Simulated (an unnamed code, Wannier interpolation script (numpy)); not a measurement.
# Ir: Hall response under strain, part 2 of 2

How sensitive is the Hall response of Ir to the lattice?

unnamed code; PBE, plane waves, spinors with spin–orbit coupling; Wannier interpolation.

So far. Step 7 (Interpolation on dense meshes): The model follows the run's bands within 1.5 eV of the Fermi energy to 13 meV r.m.s. and 97 meV at worst, inside the 50 and 400 meV that were set as limits. Step 7 (Interpolation on dense meshes): On the meshes from coarse to fine the spin Hall component z:xy at 100 K reads 373, 381 and 369 (hbar/e) S/cm. The last step changes it by about 3 %.

The database entry behind the starting cell differs from later determinations by our own check (0.1 to 0.3 % short, probably kX units), so it need not match the best structure at ambient conditions.

### Step 8. Self-consistent run, the unnamed code

Level of this step: PBE plane-wave DFT on spinors with spin-orbit coupling, PAW potentials (unnamed code).

The cell is changed (volume strain -0.060, counted from the unstrained cell), and the chain is run anew.

The cell differs from the one that the last finished run ended in (a 2.762 → 2.654 Å, b 2.762 → 2.654 Å, c 2.762 → 2.654 Å).

Contents of input.yaml:

```yaml
crystal:
  lattice:
    - [0.0, 1.87649515, 1.87649515]
    - [1.87649515, 0.0, 1.87649515]
    - [1.87649515, 1.87649515, 0.0]
  atoms:
    - { symbol: Ir, position: [0.0, 0.0, 0.0] }
kpoints:
  mp_grid: { grid: [10, 10, 10] }
  band_path:
    path:
      - [0.0, 0.0, 0.0]
      - [0.5, 0.0, 0.5]
      - [0.625, 0.25, 0.625]
      - [0.375, 0.375, 0.75]
      - [0.0, 0.0, 0.0]
      - [0.5, 0.5, 0.5]
    npoints: 15
scf:
  occupations: { method: fermi_dirac, width: 0.05 }
  n_extra_bands: 11
  max_iter: 120
hamiltonian:
  xc: pbe
magnetization:
  noncollinear: true
  spin_orbit: true
output:
  write_bands: true
  eigenvalues: true
checkpoint:
  write: ck
```

Command:

```console
$ dft run input.yaml --threads 2 --pin off --max-ram 5120MiB --backend cpu --events-out ev --progress --plain --runs-dir out
```

Numbers of over 12 decimals in the logs are rounded to 6 here.

Output:

```text
[...]
Crystal: 1 atoms, lattice volume = 13.215 Å³
Basis set: ecut = 420 eV, 259 PW (Γ)
Bands: 28, of which v1, the nominal top of the filled ones, is band 17 counted from 1 (16 counted from 0)
Symmetry: 48 space group operations + 48 with time reversal
[...]
k-points: 47 of 1000
Projection manifold: j_resolved (fully-relativistic pseudo-atomic orbitals)
[...]
k-point 0: bands = [... 13 lower, 23.4818, 24.3036, 24.3036, 26.9659, 26.9659, 26.9659, 26.9659, 41.4943, ... 7 higher]
  k-point 1: bands = [... 13 lower, 23.6232, 24.4174, 24.4174, 26.7729, 26.7729, 26.9060, 26.9060, 42.3198, ... 7 higher]
  k-point 2: bands = [... 13 lower, 23.8026, 24.7805, 24.7805, 26.5856, 26.5856, 27.0594, 27.0594, 42.8099, ... 7 higher]
  k-point 46: bands = [... 13 lower, 23.7954, 26.5388, 26.5388, 29.8883, 29.8883, 35.9657, 35.9657, 37.1126, ... 7 higher]
[key lines of the parts left out:]
SCF converged after 6 iterations
Magnetization: |M| = 0.0000 μB,  M = (+0.0000, +0.0000, +0.0000) μB
Free energy (F): -11967.020882 eV
Fermi energy:    28.284960 eV
```

Elapsed: 3 s, on 2 threads of Arm Neoverse V1, shared host; peak memory 0.3 GiB; 5.8 s of CPU time.

Read from the output:

```
Fermi energy : 28.28 eV
```

The run, held to time reversal, converged; its Fermi energy lies at 28.28 eV on this program's zero.

### Step 9. Overlaps and projections

The Wannier step is made anew for this run.

Trial orbitals: Ir 6s, Ir 6p and Ir 5d (18 spinor functions). The windows are counted from the Fermi energy of the run before: outer to 44.5 eV above it, frozen to 3.0 eV.

input.yaml, the sections that differ from step 8:

```yaml
kpoints:
  mp_grid: { grid: [10, 10, 10] }
checkpoint:
  read: ck
output:
  wannier:
    kmesh: [6, 6, 6]
    projections:
      - { species: Ir, l: s, shell: 6 }
      - { species: Ir, l: p, shell: 6 }
      - { species: Ir, l: d, shell: 5 }
    seedname: w
    disentanglement: { window: [16.13, 72.79], frozen_window: [16.13, 31.28] }
# crystal, scf, hamiltonian, magnetization: as in step 8
```

Output:

```text
[...]
Crystal: 1 atoms, lattice volume = 13.215 Å³
Basis set: ecut = 420 eV, 259 PW (Γ)
Bands: 28, of which v1, the nominal top of the filled ones, is band 17 counted from 1 (16 counted from 0)
Symmetry: 48 space group operations + 48 with time reversal
[...]
k-points: 47 of 1000
Projection manifold: j_resolved (fully-relativistic pseudo-atomic orbitals)
[...]
k-point 0: bands = [... 13 lower, 23.4818, 24.3036, 24.3036, 26.9659, 26.9659, 26.9659, 26.9659, 41.4943, ... 7 higher]
  k-point 1: bands = [... 13 lower, 23.6232, 24.4174, 24.4174, 26.7729, 26.7729, 26.9060, 26.9060, 42.3198, ... 7 higher]
  k-point 2: bands = [... 13 lower, 23.8026, 24.7805, 24.7805, 26.5856, 26.5856, 27.0594, 27.0594, 42.8099, ... 7 higher]
  k-point 46: bands = [... 13 lower, 23.7954, 26.5388, 26.5388, 29.8883, 29.8883, 35.9657, 35.9657, 37.1126, ... 7 higher]
[key lines of the parts left out:]
SCF converged after 2 iterations
Magnetization: |M| = 0.0000 μB,  M = (+0.0000, +0.0000, +0.0000) μB
Free energy (F): -11967.020882 eV
Fermi energy:    28.284957 eV
```

Wall time 8.8 s (2 threads); peak memory 0.54 GiB; 15 s of CPU time.

The run wrote the overlaps, projections and energies for the next step.

### Step 10. Berry-phase sums

The script again builds its own model from the overlaps and sums it.

Contents of berry.in:

```
seed = w
model = projections
fermi_energy = 28.28496
temperature = 100
threads = 2
electrons = 9
meshes = 36 36 36  78 78 78  114 114 114
reduce_mesh = true
outer_window = 16.13 72.67
frozen_window = 16.13 31.28
subspace_iterations = 15
spread_steps = 150
start = atomic
broadening = 0.1
bands_file = bands.tsv
path = 0 0 0  0.5 0 0.5  0.625 0.25 0.625  0.375 0.375 0.75  0 0 0  0.5 0.5 0.5
check_window = 1.5
```

Command:

```console
$ python berry.py berry.in
```

Output:

```text
Wannier interpolation of Berry-phase quantities

 bands 46, functions 18, k-points 216 (6 6 6), neighbours 8
 states in the outer window: 32 to 36; frozen: 10 to 12
 subspace: Omega_I = 14.3865 A^2 after 15 iterations; least singular value of the projections 6.72e-02; spread descent 15 steps; share on the trial orbitals 0.9892
 total spread 23.4021 A^2
   n      centre (A)                     spread (A^2)
   1    0.0000    0.0000    0.0000     1.5853
   2    0.0000    0.0000    0.0000     1.5853
   3    0.0000    0.0000    0.0000     1.9907
   4    0.0000    0.0000    0.0000     1.9907
   5    0.0000    0.0000    0.0000     1.9908
   6    0.0000    0.0000    0.0000     1.9908
[...]
sums are averaged over 96 operations of the point group (48 with time reversal)
 Fermi level of the model for 9 electrons at 100 K: 28.1788 eV (-106 meV from the typed one)

 bands on the path within 1.5 eV of the Fermi level: miss against the run's own, r.m.s. 6.4 meV, largest 37 meV (532 levels)
 model ready after 7 s

 anomalous Hall conductivity at the Fermi level (S/cm)
   mesh            T = 0: yz          zx          xy    |  T: yz          zx          xy       seconds   points summed
   36   36   36          0.0         0.0         0.0  |         0.0         0.0         0.0      13.0     46656
   78   78   78          0.0         0.0         0.0  |         0.0         0.0         0.0       5.3     18144
  114  114  114          0.0         0.0         0.0  |         0.0         0.0         0.0      15.3     47520
 mesh 36 36 36: spin Hall z:xy x:yz y:zx     234.2     234.2     234.2; orbital    5522.7    5522.7    5522.7; Nernst   0.000   0.000   0.000
 mesh 78 78 78: spin Hall z:xy x:yz y:zx     240.5     240.5     240.5; orbital    5530.3    5530.3    5530.3; Nernst   0.000   0.000   0.000
 mesh 114 114 114: spin Hall z:xy x:yz y:zx     231.8     231.8     231.8; orbital    5539.4    5539.4    5539.4; Nernst   0.000   0.000   0.000
 largest part removed by the averaging on the shifted mesh 36 36 36 (noise of model and mesh): ahc 0, shc 35, ohc 27

 at the Fermi level, T = 100 K: states below 9.000, density of states 0.820 /eV a cell
[...]
plasma energies xx yy zz (eV):   10.638   10.638   10.638
[...]
spin Hall conductivity ((hbar/e) S/cm); rows current, columns field
   x         0.0        0.0        0.0
             0.0        0.0      231.8
             0.0     -231.8        0.0
   y         0.0        0.0     -231.8
             0.0        0.0        0.0
           231.8        0.0        0.0
   z         0.0      231.8        0.0
          -231.8        0.0        0.0
             0.0        0.0        0.0
 orbital (atom-centred) Hall conductivity ((hbar/e) S/cm); rows current, columns field
   x         0.0        0.0        0.0
             0.0        0.0     5539.4
             0.0    -5539.4        0.0
   y         0.0        0.0    -5539.4
             0.0        0.0        0.0
          5539.4        0.0        0.0
   z         0.0     5539.4        0.0
         -5539.4        0.0        0.0
             0.0        0.0        0.0
[...]
done after 41 s
```

The job ended after 41 s (2 threads; peak memory 0.33 GiB).

Counting electrons on the dense mesh moves the Fermi energy by -106 meV from the typed one; the mesh and smearing of the self-consistent run and the miss of the model all enter. All sums of the script use the moved value.

The model follows the run's bands within 1.5 eV of the Fermi energy to 6.4 meV r.m.s. and 37 meV at worst, inside the 50 and 400 meV that were set as limits.

On the meshes from coarse to fine the spin Hall component z:xy at 100 K reads 234, 240 and 232 (hbar/e) S/cm. The last step changes it by about 4 %.

### Step 11. The runs together

| run | spin Hall conductivity ((hbar/e) S/cm) | miss along the path near the Fermi energy, r.m.s. (eV) | core-minutes |
| --- | --- | --- | --- |
| unstrained | 306 | 0.0144 | 2.0 |
| volume strain +0.060 | 369 | 0.0135 | 1.7 |
| volume strain -0.060 | 232 | 0.00638 | 1.8 |

The runs together, line z:xy. The spin Hall conductivity, z:xy by shift of the Fermi energy, zero at the neutral filling; values in (hbar/e) S/cm:

```csv
shift of the Fermi energy (eV),unstrained,volume strain +0.060,volume strain -0.060
-1.4,-590,-490,-671
-1.2,-711,-621,-561
-1.0,-452,-625,-390
-0.8,-317,-361,-291
-0.6,-197,-219,-189
-0.4,-66.2,-64,-77.7
-0.2,100,123,63.9
0.0,306,369,232
0.2,560,648,436
0.4,846,936,713
0.6,1148,1386,1003
0.8,1759,2011,1356
1.0,2008,1991,1906
1.2,1867,1751,1910
1.4,1600,1486,1723
```

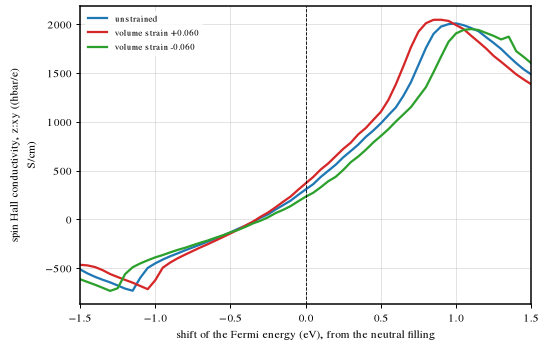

Spin Hall conductivity, z:xy against shift of the Fermi energy.

The three components z:xy, x:yz and y:zx, in (ħ/e) S/cm:

```csv
run,z:xy,x:yz,y:zx
unstrained,306,306,306
volume strain +0.060,369,369,369
volume strain -0.060,232,232,232
```

### Step 12. Results

```
spin Hall conductivity z:xy, unstrained           : 306 (hbar/e) S/cm
spin Hall conductivity z:xy, volume strain +0.060 : 369 (hbar/e) S/cm
spin Hall conductivity z:xy, volume strain -0.060 : 232 (hbar/e) S/cm
```

The three components, equal by symmetry, span 232 to 369 (ħ/e) S/cm over the 3 runs whose values stand. The key l_leaves_out is set in some of the runs alone, so the orbital Hall values in their logs rest on different operators. Some of the Wannier steps also ran the program's own minimisation, which adds to their cost and isn't used in the sums. Only the intrinsic part is computed; wherever there are carriers, scattering adds side-jump and skew parts of either sign.

[Logs and program files are shortened in this print: banners, set-up blocks, solver, clock and traceback lines can be left out without a mark of their own.]

[Logs are printed without paths, hosts, clocks, repeated set-up lines and the standing remarks that a program may print on its own settings, such as how far it seeks lower states.]

[Hosts, paths, dates, database ids (printed as entryN), source tags and the programs' standing remarks are cut or masked in the printed files.]

[Where a cell is said to come from a database of computed structures, the database is the Materials Project.]

[Lattice constants of own cells that a recipe calls measured were typed without a cited source.]
